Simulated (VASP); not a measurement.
# Electron bands of Mg₂Si, by element

Mg₂Si in the cubic space group Fm3̄m; a = 6.250 Å. An LDA calculation by VASP (a plane-wave cutoff of 350 eV and 6 × 6 × 6 k-points). The size of the dots shows how much of each state lies on each element, as shares of the weight projected on atoms.

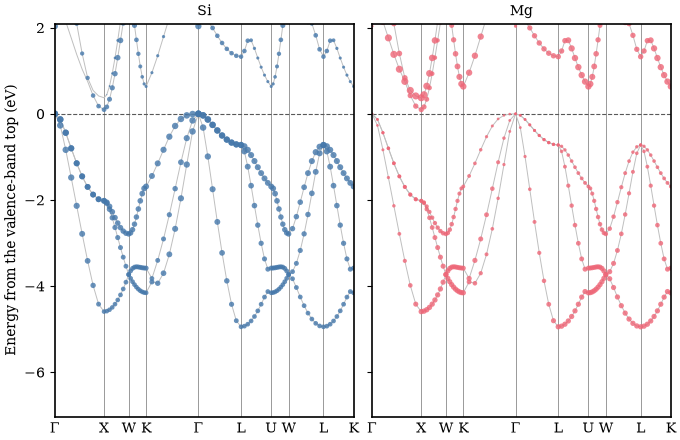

At the valence-band top, at Γ, 87 % of the weight lies on Si and 13 % on Mg. At the conduction-band bottom, at X, 55 % of the weight lies on Mg and 45 % on Si. On the lines shown, the highest filled state is at Γ, the lowest empty one at X. The gap between them is 0.10 eV and indirect; the smallest vertical gap is 2.03 eV, at Γ.

Measured cost: 11 s on 4 MPI ranks of Intel Xeon Platinum 8375C at 2.90GHz (Ice Lake), shared host (VASP, SCF and bands, LDA, Mg2Si, 3 atoms, k-mesh 6×6×6, cutoff 350 eV).
